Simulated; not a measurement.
# The crystal structure of SrCd₂P₂

SrCd₂P₂, trigonal, space group P3̄m1 (No. 164), with a = 4.309 Å and c = 7.184 Å. Cell and atoms were relaxed with PBEsol.

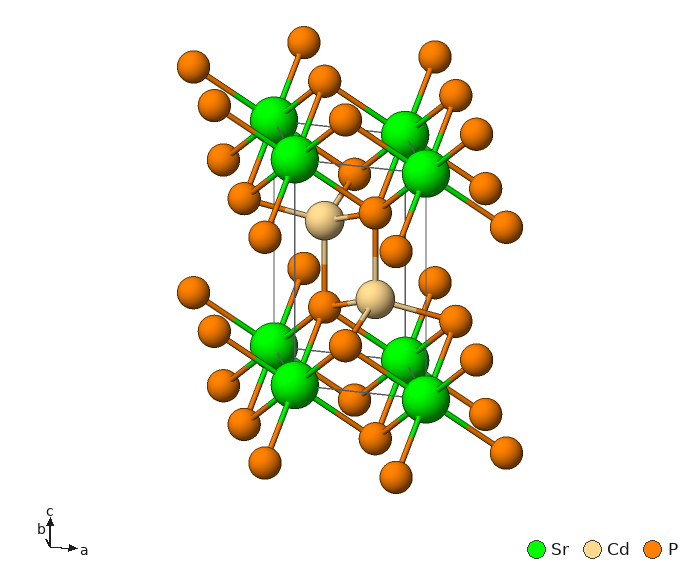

The frame is the conventional cell. Atoms beyond the cell are drawn where they complete the neighbours of those inside.

Around each Sr lie six P, at the corners of an octahedron, 3.08 Å away. Each Cd has four P neighbours, three at 2.62 Å and one at 2.75 Å, at the corners of a tetrahedron. The SrP₆ octahedra share edges with one another. The CdP₄ tetrahedra share edges and corners with one another. Each P is bound to four Cd and three Sr. Taken together, the bonds run through the whole crystal in three dimensions.

The conventional cell holds 1 formula unit in 115.5 Å³, which makes a density of 5.38 g/cm³. Whether SrCd₂P₂ takes this structure at room conditions isn't tested here.

Measured cost: 8.1 s on 4 threads of Arm Neoverse V2, shared host (cell relaxation, PBEsol, SrCd2P2, 5 atoms, k-mesh 7×7×4, cutoff 420 eV).
